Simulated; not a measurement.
# How the magnetic order of EuO melts

EuO, cubic, space group Fm3̄m (No. 225); a = 5.144 Å. Classical Heisenberg spins (512 of them), simulated by Monte Carlo with exchange couplings computed with PBEsol with a Hubbard term (U − J = 6.0 eV on Eu, a chosen value on which the result depends).

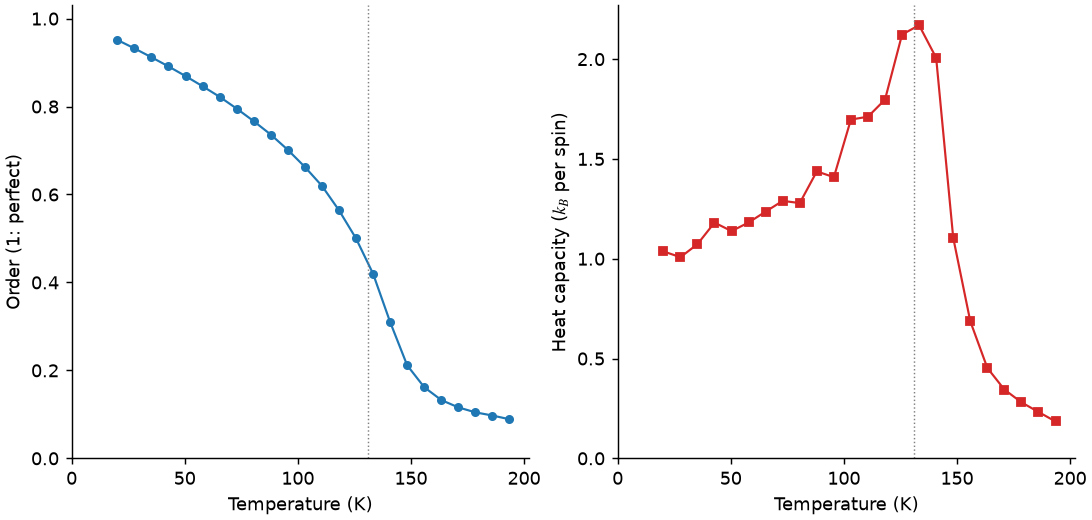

The heat capacity peaks near 131 K, where the ferromagnetic order breaks down. Mean-field theory with the same couplings puts the transition at 167 K, about 30 % higher, because it leaves out the fluctuations of neighbouring spins. The measured transition lies at 69 K. Above the peak a little order remains because the simulated piece of crystal is finite, and the scatter of the points is statistical. Towards low temperature the heat capacity tends to one k_B per spin, not to zero: the spins are classical vectors.

The run (SCF, exchange couplings and bands, from a saved state, PBEsol+U, spin-polarised, EuO, 2 atoms, k-mesh 10×10×10, cutoff 420 eV) took 43 s on 4 threads of AMD EPYC 7R43 (Zen 3), shared host. The earlier runs whose files it reads are not counted.
